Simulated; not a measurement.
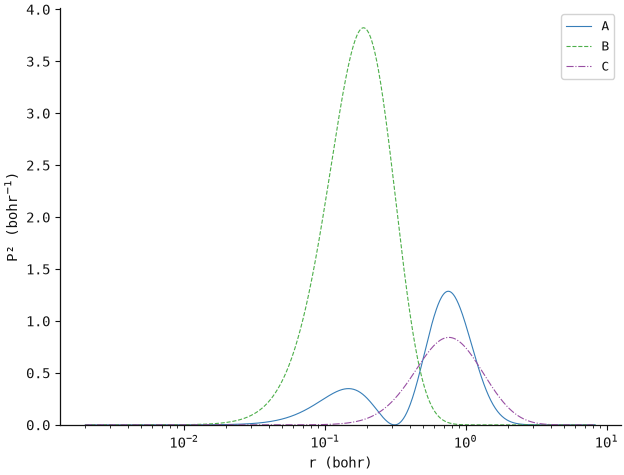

Mn²⁺ (Z = 25, 23 electrons) in the configuration [Ar] 3d5 (high spin). Level of theory: scalar-relativistic Kohn-Sham, PBE, spin-polarised, spherical densities, point nucleus. Computed with the in-house radial solver.

```
Z 25
configuration [Ar] 3d5 4s0 4p0 4d0 4f0
relativity scalar-relativistic
functional pbe,pbe
spin polarised
nucleus point
c 137.035999084
```

The run was one of a batch (task.json lists them), launched with:
```bash
python run_ks.py task.json out
```

The plot shows the radial probability densities P² of 3d up, 3p up and 2p up.

Question: Which curve belongs to which orbital?

Answer: A is 3p up; B is 2p up; C is 3d up. 2p up: outer maximum at 0.188 bohr, ⟨r⟩ = 0.247 bohr, 0 nodes, eigenvalue −647.5 eV; 3p up: outer maximum at 0.753 bohr, ⟨r⟩ = 0.903 bohr, 1 node, eigenvalue −74.1 eV; 3d up: outer maximum at 0.760 bohr, ⟨r⟩ = 1.13 bohr, 0 nodes, eigenvalue −25.9 eV.

The run behind this took 0.15 s (wall time) on one thread of AMD EPYC 7R43. The host was shared, so the time is rough.
